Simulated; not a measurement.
SnBr₃F: molecular dynamics

SnBr₃F, computed with RKS BLYP-d3bjatm/def2-SVP.

The geometry comes from this level: PBE0-D4/def2-TZVP. Figures and captions count atoms from 1; the log counts them from 0 in places.

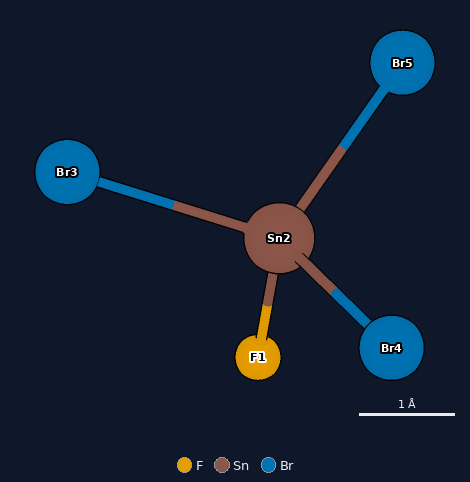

Figure 1. The starting structure (ball-and-stick view, seen at a tilt; atoms are numbered from 1 in the order of the input). Sticks mark near contacts.

**Input file**
```yaml
crystal:
  periodic: [false, false, false]
  atoms:
    - {symbol: F, position_ang: [-0.559761, -0.108147, 1.842921]}
    - {symbol: Sn, position_ang: [-0.002120, -0.016734, 0.031014]}
    - {symbol: Br, position_ang: [1.968856, -1.429808, -0.168236]}
    - {symbol: Br, position_ang: [-1.855155, -0.838311, -1.315316]}
    - {symbol: Br, position_ang: [0.497981, 2.319300, -0.431784]}
basis:
  gaussian: {orbitals: def2-SVP}
hamiltonian: {xc: {name: BLYP}, dispersion: d3bjatm}
md: {timestep: 0.5 fs, n_steps: 20, ensemble: nve, temperature: 1000, initial_velocities: maxwell_boltzmann, seed: 564}
```

Machine: 4 threads of Arm Neoverse V1, 23 GiB of memory available, shared host.

Launch command:
```bash
dft run in.yaml --threads 4 --pin off --events-out ev --progress --plain --max-ram 11315MiB
```

**Log**
```
Functional definition: BLYP
  name "BLYP"
  cite "Becke, Phys. Rev. A 38, 3098 (1988) doi:10.1103/PhysRevA.38.3098"
  cite "Lee, Yang & Parr, Phys. Rev. B 37, 785 (1988) doi:10.1103/PhysRevB.37.785"
  parameter beta = 0.0042
  parameter a = 0.04918
  parameter b = 0.132
  parameter c = 0.2533
  parameter d = 0.349
  exchange = b88_x(beta = beta)
  correlation = lyp_c(a = a, b = b, c = c, d = d)
1474 factors; their error is unknown
mean field evaluation 1: about -218661.2741 eV, gradient 4.2e1 eV
mean field evaluation 2: about -218619.3763 eV, gradient 1.6e2 eV
mean field evaluation 4: about -218663.8870 eV, gradient 1.4e1 eV
mean field evaluation 8: about -218664.3965 eV, gradient 2.2e-1 eV
mean field evaluation 16: about -218664.2313 eV, gradient 8.6e-5 eV
mean field -218664.23129387 eV, -8035.7622841105 hartree, gradient 1.3e-5 eV, S^2 0.000000; 0 other end points of the search recorded, 0 dependent functions left out
the calculation of the forces begins
reference -218664.23165865 eV, -8035.7622975158 hartree; 68, 68 occupied and 68, 68 virtual orbitals, 1474 factors
md step     0: t =     0.00 fs  T =  1000.0 K  F+E_penalty+E_count = -218664.70703666 eV  E_kin = 0.387780 eV  conserved = -218664.31925666 eV  (27 SCF iters)
these checks for a lower state are left out or cut short: starts, cluster_reference, orbital_swaps, neighbouring_geometries, increment
1474 factors; their error is unknown
mean field -218664.22813214 eV, -8035.7621679191 hartree, gradient 5.4e-5 eV, S^2 0.000000; 0 other end points of the search recorded, 0 dependent functions left out
[... from here on the field's lines of each further geometry are left out, up to the last ...]
md step     1: t =     0.50 fs  T =   991.9 K  F+E_penalty+E_count = -218664.70389316 eV  E_kin = 0.384641 eV  conserved = -218664.31925211 eV  (26 SCF iters)
md step     2: t =     1.00 fs  T =   983.8 K  F+E_penalty+E_count = -218664.70075094 eV  E_kin = 0.381503 eV  conserved = -218664.31924758 eV  (26 SCF iters)
md step     3: t =     1.50 fs  T =   975.9 K  F+E_penalty+E_count = -218664.69768107 eV  E_kin = 0.378438 eV  conserved = -218664.31924321 eV  (26 SCF iters)
md step     4: t =     2.00 fs  T =   968.4 K  F+E_penalty+E_count = -218664.69475216 eV  E_kin = 0.375513 eV  conserved = -218664.31923909 eV  (26 SCF iters)
md step     5: t =     2.50 fs  T =   961.4 K  F+E_penalty+E_count = -218664.69202889 eV  E_kin = 0.372794 eV  conserved = -218664.31923522 eV  (26 SCF iters)
md step     6: t =     3.00 fs  T =   955.0 K  F+E_penalty+E_count = -218664.68957073 eV  E_kin = 0.370339 eV  conserved = -218664.31923186 eV  (26 SCF iters)
md step     7: t =     3.50 fs  T =   949.5 K  F+E_penalty+E_count = -218664.68742969 eV  E_kin = 0.368201 eV  conserved = -218664.31922865 eV  (26 SCF iters)
md step     8: t =     4.00 fs  T =   944.9 K  F+E_penalty+E_count = -218664.68565085 eV  E_kin = 0.366424 eV  conserved = -218664.31922640 eV  (26 SCF iters)
md step     9: t =     4.50 fs  T =   941.4 K  F+E_penalty+E_count = -218664.68426902 eV  E_kin = 0.365044 eV  conserved = -218664.31922478 eV  (26 SCF iters)
md step    10: t =     5.00 fs  T =   938.9 K  F+E_penalty+E_count = -218664.68330937 eV  E_kin = 0.364086 eV  conserved = -218664.31922383 eV  (26 SCF iters)
md step    11: t =     5.50 fs  T =   937.5 K  F+E_penalty+E_count = -218664.68278646 eV  E_kin = 0.363563 eV  conserved = -218664.31922354 eV  (26 SCF iters)
md step    12: t =     6.00 fs  T =   937.3 K  F+E_penalty+E_count = -218664.68270424 eV  E_kin = 0.363480 eV  conserved = -218664.31922411 eV  (26 SCF iters)
md step    13: t =     6.50 fs  T =   938.2 K  F+E_penalty+E_count = -218664.68305478 eV  E_kin = 0.363830 eV  conserved = -218664.31922471 eV  (26 SCF iters)
md step    14: t =     7.00 fs  T =   940.2 K  F+E_penalty+E_count = -218664.68382156 eV  E_kin = 0.364595 eV  conserved = -218664.31922646 eV  (26 SCF iters)
md step    15: t =     7.50 fs  T =   943.2 K  F+E_penalty+E_count = -218664.68497643 eV  E_kin = 0.365748 eV  conserved = -218664.31922882 eV  (26 SCF iters)
md step    16: t =     8.00 fs  T =   947.1 K  F+E_penalty+E_count = -218664.68648251 eV  E_kin = 0.367251 eV  conserved = -218664.31923163 eV  (27 SCF iters)
md step    17: t =     8.50 fs  T =   951.7 K  F+E_penalty+E_count = -218664.68829497 eV  E_kin = 0.369060 eV  conserved = -218664.31923487 eV  (27 SCF iters)
md step    18: t =     9.00 fs  T =   957.0 K  F+E_penalty+E_count = -218664.69036209 eV  E_kin = 0.371124 eV  conserved = -218664.31923848 eV  (27 SCF iters)
md step    19: t =     9.50 fs  T =   962.9 K  F+E_penalty+E_count = -218664.69262664 eV  E_kin = 0.373384 eV  conserved = -218664.31924234 eV  (27 SCF iters)
the calculation of the forces begins
reference -218664.22231489 eV, -8035.7619541388 hartree; 68, 68 occupied and 68, 68 virtual orbitals, 1474 factors
1474 factors; their error is unknown
mean field evaluation 128: about -218664.3872 eV, gradient 2.2e-1 eV
mean field -218664.22194903 eV, -8035.7619406937 hartree, gradient 5.3e-5 eV, S^2 0.000000; 1 other end points of the search recorded, 0 dependent functions left out
the calculation of the forces begins
reference -218664.22231489 eV, -8035.7619541388 hartree; 68, 68 occupied and 68, 68 virtual orbitals, 1474 factors
md step    20: t =    10.00 fs  T =   969.1 K  F+E_penalty+E_count = -218664.69502746 eV  E_kin = 0.375781 eV  conserved = -218664.31924634 eV  (28 SCF iters)
```

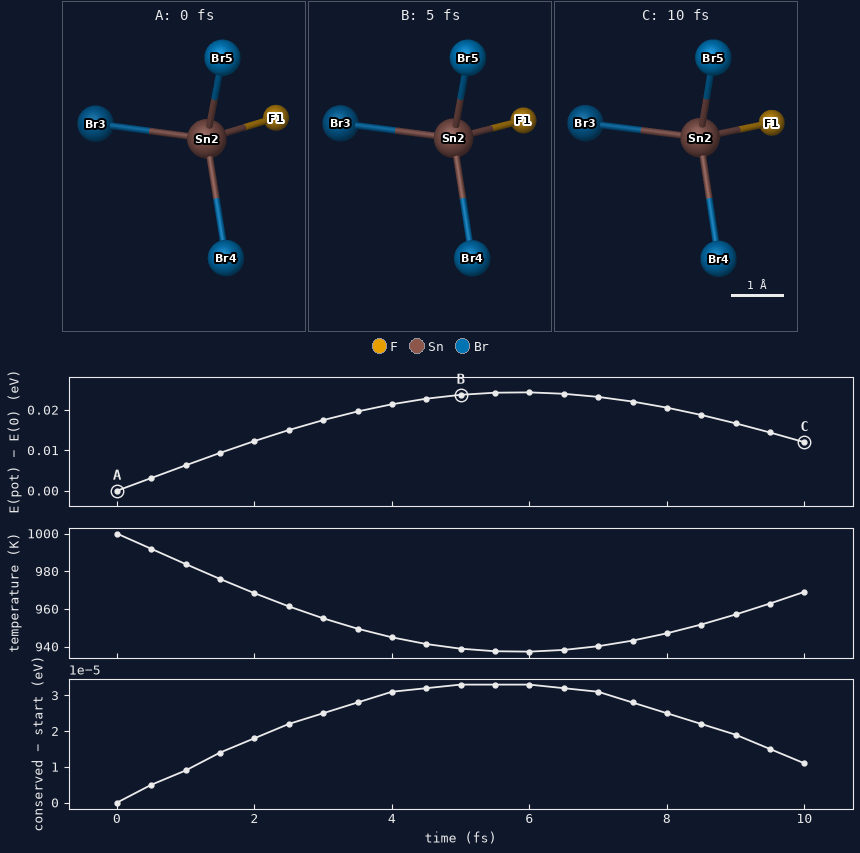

Figure 2. Frames of the molecular dynamics (ball-and-stick, seen at a tilt) above the curves, on which the letters mark them. The trajectory kept here has 21 frames over 10 fs. The temperature starts at 1000 K, ranges from 937 to 1000 K and averages 948 K over the second half. The potential energy ends 0.012 eV above its first value. The conserved quantity stays within 3.3e-05 eV. After an unweighted best fit of the last frame on the first, the root-mean-square displacement is 0.06 Å.

```
Total energy: -218664.69539331 eV, -8035.7793394504 hartree
Atom 0 at    -0.685508    -0.117353     1.809203 Å, force    -0.420895    -0.063454     1.546370 eV/Å
Atom 1 at    -0.010328     0.012629     0.042501 Å, force     0.390988    -1.098366    -0.803507 eV/Å
Atom 2 at     2.003837    -1.434502    -0.189000 Å, force     0.198959    -0.141910     0.025807 eV/Å
Atom 3 at    -1.869160    -0.855529    -1.306391 Å, force    -0.511984    -0.229609    -0.476631 eV/Å
Atom 4 at     0.519098     2.299778    -0.428993 Å, force     0.342932     1.533339    -0.292039 eV/Å
Dipole moment:     0.111236     0.114142    -0.235678 e Å
```

**Trajectory as extended XYZ (Å, eV, eV/Å), 21 frames, from step=0 to step=20**
```
5
Properties=species:S:1:pos:R:3:forces:R:3 step=0 time_fs=0.0 energy=-218664.70704 temperature=1000.0
F    -0.5598   -0.1081    1.8429   -0.4529  -0.0742   1.4714
Sn   -0.0021   -0.0167    0.0310    0.1833   0.0299  -0.5949
Br    1.9689   -1.4298   -0.1682    0.8187  -0.5827  -0.0980
Br   -1.8552   -0.8383   -1.3153   -0.7604  -0.3385  -0.5717
Br    0.4980    2.3193   -0.4318    0.2114   0.9655  -0.2068
5
Properties=species:S:1:pos:R:3:forces:R:3 step=1 time_fs=0.5 energy=-218664.70389 temperature=991.9
F    -0.5654   -0.1085    1.8391   -0.4746  -0.0779   1.5509
Sn   -0.0026   -0.0152    0.0318    0.2203  -0.0267  -0.6782
Br    1.9704   -1.4299   -0.1693    0.7861  -0.5594  -0.0919
Br   -1.8557   -0.8391   -1.3147   -0.7504  -0.3343  -0.5687
Br    0.4990    2.3180   -0.4316    0.2186   0.9983  -0.2120
5
Properties=species:S:1:pos:R:3:forces:R:3 step=2 time_fs=1.0 energy=-218664.70075 temperature=983.8
F    -0.5711   -0.1089    1.8354   -0.4949  -0.0813   1.6241
Sn   -0.0031   -0.0137    0.0325    0.2556  -0.0835  -0.7557
Br    1.9720   -1.4301   -0.1703    0.7536  -0.5362  -0.0858
Br   -1.8562   -0.8399   -1.3141   -0.7401  -0.3300  -0.5656
Br    0.5000    2.3167   -0.4314    0.2258   1.0310  -0.2171
5
Properties=species:S:1:pos:R:3:forces:R:3 step=3 time_fs=1.5 energy=-218664.69768 temperature=975.9
F    -0.5769   -0.1092    1.8320   -0.5135  -0.0845   1.6907
Sn   -0.0035   -0.0121    0.0332    0.2890  -0.1403  -0.8267
Br    1.9737   -1.4302   -0.1713    0.7210  -0.5129  -0.0796
Br   -1.8567   -0.8407   -1.3136   -0.7295  -0.3255  -0.5622
Br    0.5009    2.3154   -0.4312    0.2329   1.0633  -0.2221
5
Properties=species:S:1:pos:R:3:forces:R:3 step=4 time_fs=2.0 energy=-218664.69475 temperature=968.4
F    -0.5827   -0.1096    1.8288   -0.5303  -0.0875   1.7501
Sn   -0.0040   -0.0106    0.0340    0.3202  -0.1972  -0.8909
Br    1.9753   -1.4304   -0.1723    0.6885  -0.4898  -0.0734
Br   -1.8573   -0.8415   -1.3130   -0.7185  -0.3209  -0.5586
Br    0.5019    2.3142   -0.4310    0.2401   1.0953  -0.2271
5
Properties=species:S:1:pos:R:3:forces:R:3 step=5 time_fs=2.5 energy=-218664.69203 temperature=961.4
F    -0.5886   -0.1100    1.8258   -0.5450  -0.0901   1.8017
Sn   -0.0045   -0.0091    0.0346    0.3489  -0.2541  -0.9476
Br    1.9770   -1.4305   -0.1734    0.6562  -0.4667  -0.0672
Br   -1.8579   -0.8423   -1.3125   -0.7073  -0.3161  -0.5549
Br    0.5030    2.3130   -0.4308    0.2472   1.1270  -0.2321
5
Properties=species:S:1:pos:R:3:forces:R:3 step=6 time_fs=3.0 energy=-218664.68957 temperature=955.0
F    -0.5945   -0.1104    1.8230   -0.5574  -0.0923   1.8453
Sn   -0.0049   -0.0075    0.0353    0.3749  -0.3111  -0.9965
Br    1.9787   -1.4307   -0.1744    0.6239  -0.4437  -0.0609
Br   -1.8585   -0.8431   -1.3120   -0.6958  -0.3112  -0.5509
Br    0.5040    2.3119   -0.4306    0.2543   1.1583  -0.2369
5
Properties=species:S:1:pos:R:3:forces:R:3 step=7 time_fs=3.5 energy=-218664.68743 temperature=949.5
F    -0.6006   -0.1108    1.8204   -0.5672  -0.0941   1.8803
Sn   -0.0054   -0.0060    0.0360    0.3981  -0.3682  -1.0373
Br    1.9804   -1.4309   -0.1754    0.5918  -0.4208  -0.0547
Br   -1.8592   -0.8439   -1.3115   -0.6840  -0.3062  -0.5467
Br    0.5050    2.3108   -0.4305    0.2614   1.1892  -0.2417
5
Properties=species:S:1:pos:R:3:forces:R:3 step=8 time_fs=4.0 energy=-218664.68565 temperature=944.9
F    -0.6067   -0.1113    1.8181   -0.5744  -0.0954   1.9067
Sn   -0.0058   -0.0045    0.0366    0.4182  -0.4252  -1.0696
Br    1.9821   -1.4311   -0.1765    0.5599  -0.3981  -0.0484
Br   -1.8598   -0.8448   -1.3110   -0.6720  -0.3010  -0.5424
Br    0.5060    2.3097   -0.4303    0.2684   1.2196  -0.2464
5
Properties=species:S:1:pos:R:3:forces:R:3 step=9 time_fs=4.5 energy=-218664.68427 temperature=941.4
F    -0.6129   -0.1117    1.8161   -0.5788  -0.0962   1.9241
Sn   -0.0062   -0.0030    0.0372    0.4351  -0.4822  -1.0932
Br    1.9838   -1.4314   -0.1775    0.5282  -0.3755  -0.0421
Br   -1.8605   -0.8456   -1.3105   -0.6598  -0.2957  -0.5378
Br    0.5071    2.3086   -0.4301    0.2753   1.2495  -0.2509
5
Properties=species:S:1:pos:R:3:forces:R:3 step=10 time_fs=5.0 energy=-218664.68331 temperature=938.9
F    -0.6191   -0.1122    1.8143   -0.5801  -0.0964   1.9323
Sn   -0.0067   -0.0015    0.0378    0.4487  -0.5392  -1.1081
Br    1.9856   -1.4316   -0.1786    0.4967  -0.3531  -0.0358
Br   -1.8612   -0.8465   -1.3101   -0.6473  -0.2902  -0.5331
Br    0.5081    2.3076   -0.4300    0.2821   1.2789  -0.2554
5
Properties=species:S:1:pos:R:3:forces:R:3 step=11 time_fs=5.5 energy=-218664.68279 temperature=937.5
F    -0.6254   -0.1126    1.8127   -0.5784  -0.0960   1.9315
Sn   -0.0071    0.0000    0.0384    0.4587  -0.5961  -1.1141
Br    1.9874   -1.4319   -0.1796    0.4655  -0.3309  -0.0295
Br   -1.8619   -0.8474   -1.3096   -0.6346  -0.2846  -0.5282
Br    0.5092    2.3066   -0.4299    0.2888   1.3077  -0.2597
5
Properties=species:S:1:pos:R:3:forces:R:3 step=12 time_fs=6.0 energy=-218664.68270 temperature=937.3
F    -0.6318   -0.1131    1.8114   -0.5735  -0.0950   1.9216
Sn   -0.0075    0.0014    0.0389    0.4653  -0.6530  -1.1114
Br    1.9892   -1.4321   -0.1806    0.4345  -0.3089  -0.0232
Br   -1.8626   -0.8482   -1.3092   -0.6217  -0.2789  -0.5231
Br    0.5102    2.3057   -0.4297    0.2954   1.3358  -0.2639
5
Properties=species:S:1:pos:R:3:forces:R:3 step=13 time_fs=6.5 energy=-218664.68306 temperature=938.2
F    -0.6383   -0.1136    1.8103   -0.5654  -0.0934   1.9028
Sn   -0.0079    0.0029    0.0394    0.4682  -0.7097  -1.0999
Br    1.9910   -1.4324   -0.1817    0.4039  -0.2871  -0.0170
Br   -1.8634   -0.8491   -1.3088   -0.6085  -0.2731  -0.5178
Br    0.5113    2.3048   -0.4296    0.3019   1.3633  -0.2680
5
Properties=species:S:1:pos:R:3:forces:R:3 step=14 time_fs=7.0 energy=-218664.68382 temperature=940.2
F    -0.6448   -0.1141    1.8094   -0.5541  -0.0911   1.8752
Sn   -0.0082    0.0043    0.0399    0.4676  -0.7662  -1.0801
Br    1.9928   -1.4327   -0.1827    0.3735  -0.2656  -0.0107
Br   -1.8642   -0.8500   -1.3084   -0.5952  -0.2672  -0.5124
Br    0.5124    2.3040   -0.4295    0.3082   1.3901  -0.2719
5
Properties=species:S:1:pos:R:3:forces:R:3 step=15 time_fs=7.5 energy=-218664.68498 temperature=943.2
F    -0.6515   -0.1146    1.8088   -0.5395  -0.0881   1.8391
Sn   -0.0086    0.0058    0.0404    0.4633  -0.8225  -1.0520
Br    1.9946   -1.4330   -0.1838    0.3435  -0.2443  -0.0045
Br   -1.8650   -0.8509   -1.3080   -0.5817  -0.2612  -0.5068
Br    0.5135    2.3032   -0.4294    0.3145   1.4161  -0.2757
5
Properties=species:S:1:pos:R:3:forces:R:3 step=16 time_fs=8.0 energy=-218664.68648 temperature=947.1
F    -0.6581   -0.1151    1.8085   -0.5218  -0.0845   1.7949
Sn   -0.0090    0.0072    0.0409    0.4555  -0.8785  -1.0161
Br    1.9964   -1.4333   -0.1848    0.3139  -0.2232   0.0016
Br   -1.8658   -0.8518   -1.3077   -0.5681  -0.2551  -0.5011
Br    0.5146    2.3024   -0.4293    0.3205   1.4413  -0.2793
5
Properties=species:S:1:pos:R:3:forces:R:3 step=17 time_fs=8.5 energy=-218664.68829 temperature=951.7
F    -0.6649   -0.1157    1.8083   -0.5010  -0.0802   1.7431
Sn   -0.0093    0.0086    0.0413    0.4442  -0.9342  -0.9728
Br    1.9983   -1.4336   -0.1859    0.2846  -0.2025   0.0077
Br   -1.8666   -0.8527   -1.3073   -0.5543  -0.2488  -0.4952
Br    0.5157    2.3017   -0.4292    0.3264   1.4657  -0.2828
5
Properties=species:S:1:pos:R:3:forces:R:3 step=18 time_fs=9.0 energy=-218664.69036 temperature=957.0
F    -0.6717   -0.1162    1.8084   -0.4771  -0.0752   1.6840
Sn   -0.0097    0.0099    0.0417    0.4296  -0.9895  -0.9226
Br    2.0001   -1.4339   -0.1869    0.2556  -0.1820   0.0138
Br   -1.8674   -0.8537   -1.3070   -0.5403  -0.2425  -0.4891
Br    0.5168    2.3010   -0.4291    0.3321   1.4892  -0.2861
5
Properties=species:S:1:pos:R:3:forces:R:3 step=19 time_fs=9.5 energy=-218664.69263 temperature=962.9
F    -0.6786   -0.1168    1.8087   -0.4504  -0.0696   1.6182
Sn   -0.0100    0.0113    0.0421    0.4118  -1.0442  -0.8660
Br    2.0020   -1.4342   -0.1880    0.2271  -0.1618   0.0198
Br   -1.8683   -0.8546   -1.3067   -0.5262  -0.2361  -0.4830
Br    0.5180    2.3004   -0.4291    0.3376   1.5117  -0.2891
5
Properties=species:S:1:pos:R:3:forces:R:3 step=20 time_fs=10.0 energy=-218664.69503 temperature=969.1
F    -0.6855   -0.1174    1.8092   -0.4209  -0.0635   1.5464
Sn   -0.0103    0.0126    0.0425    0.3910  -1.0984  -0.8035
Br    2.0038   -1.4345   -0.1890    0.1990  -0.1419   0.0258
Br   -1.8692   -0.8555   -1.3064   -0.5120  -0.2296  -0.4766
Br    0.5191    2.2998   -0.4290    0.3429   1.5333  -0.2920
```

**Summary**

| quantity | value |
| --- | --- |
| outcome | finished |
| mean temperature over the second half | 948 K |
| trajectory | 20 steps, 10 fs |
| ensemble | nve |
| temperature in the input | 1000 K |
| time step | 0.5 fs |
| potential energy (last step) | −218664.6954 eV |
| mean-field energy (last step) | −218664.2223 eV |
| dispersion energy (last step) | −0.4731 eV |
| SCF solution under orbital rotations (last step) | stable |
| largest force (length of the vector) (last step) | 1.604 eV/Å |
| dipole moment (last step) | 1.37 D |
| wall time | 34 s (CPU time 2.1 min) |
| peak memory | 0.46 GiB |

So short a trajectory is not equilibrated.
